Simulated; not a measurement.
TaAlO$_{4}$

Input

```
crystal:
  lattice:
    - [3.2185308712, -3.3059325309, 0.0]
    - [3.2185308712, 3.3059325309, 0.0]
    - [0.0, 0.0, 2.99570614]
  atoms:
    - { symbol: Al, position: [0.5, 0.5, 0.5] }
    - { symbol: O, position: [0.6918634873, 0.6918634873, 0.0] }
    - { symbol: O, position: [0.8012337681, 0.1987662319, 0.5] }
    - { symbol: O, position: [0.1987662319, 0.8012337681, 0.5] }
    - { symbol: O, position: [0.3081365127, 0.3081365127, 0.0] }
    - { symbol: Ta, position: [0.0, 0.0, 0.0] }
basis:
  ecutwfc: 420
  ecutrho_ratio: 4
kpoints:
  mp_grid: { grid: [6, 6, 10] }
hamiltonian:
  xc: pbesol
scf:
  occupations: { method: gaussian, width: 0.05 }
output:
  forces: true
  stress: true
  eigenvalues: true
  eigenstates:
    nscf_kmesh: { grid: [10, 10, 14] }
    de_dk: true
    e_range: [-2.5, 4.412756429911]
  write_density: true
  write_potential: true
  elf: true
  volumetric_format: npy
```

Run with:

```sh
dft run input.yaml --threads 8 --pin off --max-ram 15360MiB --backend cpu --events-out ev --progress --plain --runs-dir out
```

Below, planes, directions and counts refer to the conventional cell (a = 6.44 Å, b = 6.61 Å, c = 3.00 Å, α = 90.00°, β = 90.00°, γ = 90.00°).

Space group Cmmm; a structure from a database of computed crystals, not necessarily the ambient phase; started from the TaAlO4 prototype, which need not be the ambient phase; computed pressure about −6 GPa in this cell.

Computed with an electronic-structure code, DFT PBEsol, scalar-relativistic, plane waves, PAW.

Core electrons are frozen (PAW), and the valence fields are smoothed inside the atomic spheres.

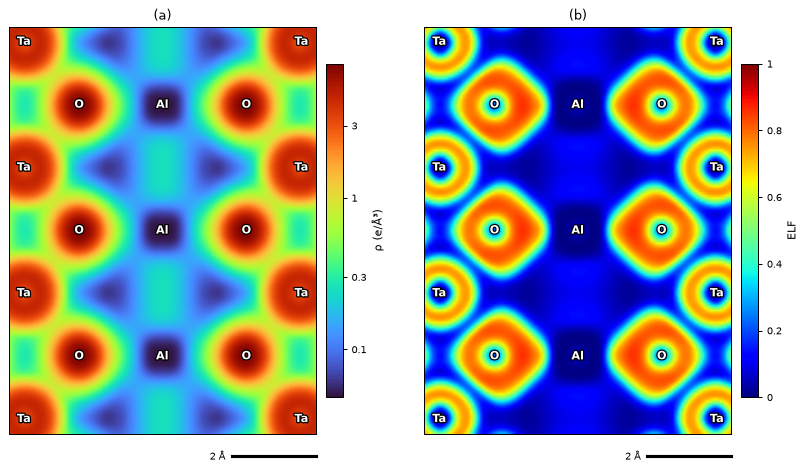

Figure 1. (a) valence charge density (pseudo); (b) electron localisation function on the (100) plane of the conventional cell.

> Describe what can be read from this map.

The plane passes through Al, O and Ta nuclei. Ta–O (1.99 Å): the density is about 0.89 e/Å³ at the midpoint; the ELF peaks at about 0.80 in the valence shell of O, 0.6 Å from its nucleus, and drops to about 0.20 between the two atoms: no shared electron pair shows on this line. Ta–Ta (3.00 Å): ρ is about 0.28 e/Å³ halfway; the ELF is about 0.15 at the midpoint: no localised pair shows between them. Al–O (1.99 Å): the density is about 0.45 e/Å³ at the midpoint; the ELF peaks at about 0.85 in the valence shell of O, 0.7 Å from its nucleus, and is about 0.75 at the midpoint. Between the atoms the lowest density in this plane is 0.06 e/Å³. The features right at Ta lie inside the PAW spheres, where the map follows smoothed inner orbitals and isn't to be read closely.

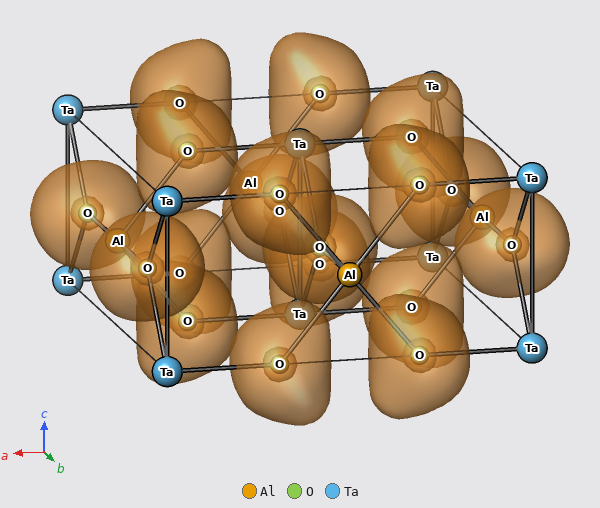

Figure 2. Isosurface of the ELF at 0.6 (orange), seen at an oblique angle. Only the valence region is drawn (cores and ρ < 0.01 e/Å³ removed). Sticks mark near contacts.

> Identify the bonds, lone pairs and shells in this picture.

The surface consists of eight regions on O in which the atom's valence shell and bonds are merged, counted in one cell of 12 atoms. Any copies at cell faces, edges or corners count once.


Al–O (1.94 Å): the ELF peaks at about 0.85 in the valence shell of O, 0.7 Å from its nucleus, and is about 0.80 at the midpoint. Ta–O (1.98 Å): the ELF peaks at about 0.80 in the valence shell of O, 0.6 Å from its nucleus, and drops to about 0.25 between the two atoms (no shared electron pair shows on this line).

> Does the calculation give a band gap?

It is gapped, with a Kohn–Sham gap of 1.9 eV on the k-point mesh, an upper bound to the gap of this method.

Run time: the PBEsol single point behind this (6 atoms in its input) took 9.3 s of wall time on 8 threads of Intel Xeon at 2.5 GHz (Skylake/Cascade Lake), with a peak memory of 0.57 GiB. The host was shared, so the time is rough. The program was a development build.
